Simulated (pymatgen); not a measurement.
# X-ray and neutron powder patterns of NaI

NaI (space group Fm3̄m, No. 225), with a = 6.473 Å. The two patterns below are simulations from the same structure, for X-rays of 1.1378 Å and neutrons of 1.5402 Å (without magnetic scattering). The axis d doesn’t depend on the wavelength, so lines of the same planes stand at the same place.

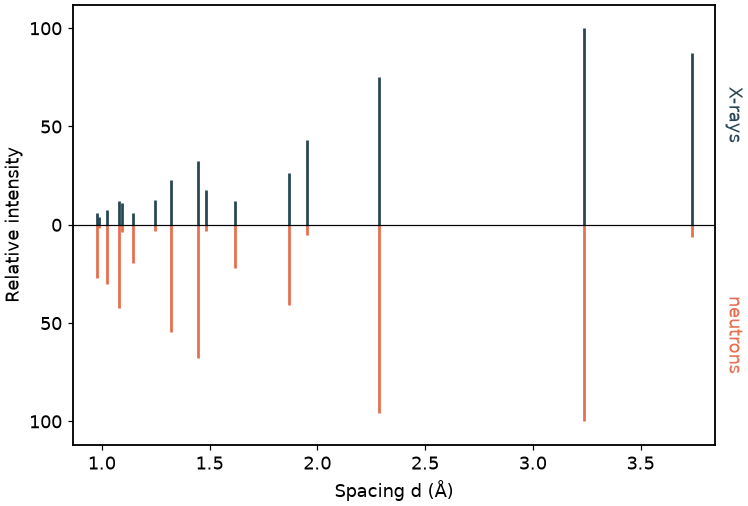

(200), at d = 3.236 Å, is the strongest line with both in the range shown. (420) goes from 32 % with X-rays to 68 % with neutrons. (111) goes from 87 % with X-rays to 6 % with neutrons. X-rays scatter from electrons, so I with 53 of them outweighs Na with 11, and the atoms' scattering falls off towards small d. Neutrons scatter from nuclei, without such a fall-off, and with scattering lengths that have nothing to do with the number of electrons: 5.3 fm for I and 3.6 fm for Na. The X-ray pattern was computed with B factors of 0.8 to 1.2 Å², the neutron pattern with B factors of 1.4 to 1.9 Å². Both patterns are scaled to their strongest line in the range shown; lines under about 0.5 % are missing.

Wall times of the underlying runs (pymatgen, NaI), all on 1 thread of Arm Neoverse N1, shared host:

| run | wall time |
| --- | --- |
| X-ray powder pattern | 2.3 s |
| neutron powder pattern | 2.5 s |
